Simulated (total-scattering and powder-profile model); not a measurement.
# How small crystallites broaden the lines of CuSe

CuSe, tetragonal, space group P4/nmm (No. 129), with a = 3.775 Å and c = 5.438 Å (computed by DFT). The lines were simulated for Cu Kα₁ and Kα₂ radiation with everything equal but the crystallites: large ones, ones of 12 nm and 8 nm, and ones with a microstrain of 0.4 %. The left panel shows the shape that the simulation gives one line, without its neighbours; the right one shows the widths of all lines. All widths are those of the Kα₁ line alone; the Kα₂ line beside it widens the peak that is measured.

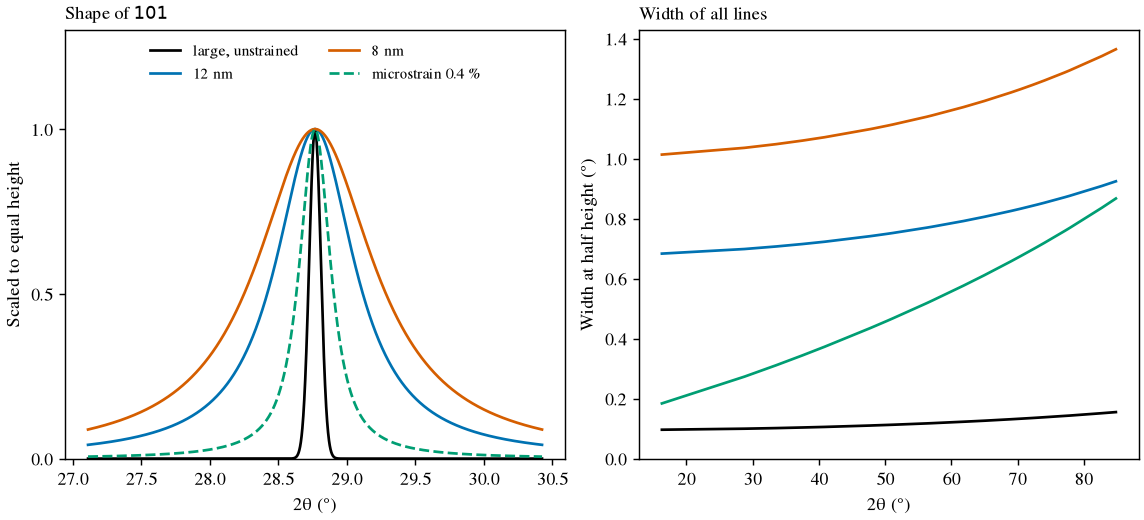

(101) at 28.8° is 0.100° wide for large, unstrained crystallites, which is the instrument's share, and 1.036° for crystallites of 8 nm. Scherrer's formula D = 0.9λ/(β cos θ), with the difference of 0.936° as β, gives 8.8 nm against the 8 nm put in; the two widths don't simply add, since the instrument's part is Gaussian and that of the size Lorentzian. Microstrain, a spread of the lattice constants, broadens lines by 4ε tan θ and so acts most at high angles (0.184° to 0.867° wide over this range at 0.4 %), while the size broadens them by 1/cos θ, nearly evenly at low angles. That difference tells the two apart. Whether CuSe takes this structure at room conditions isn't tested here.
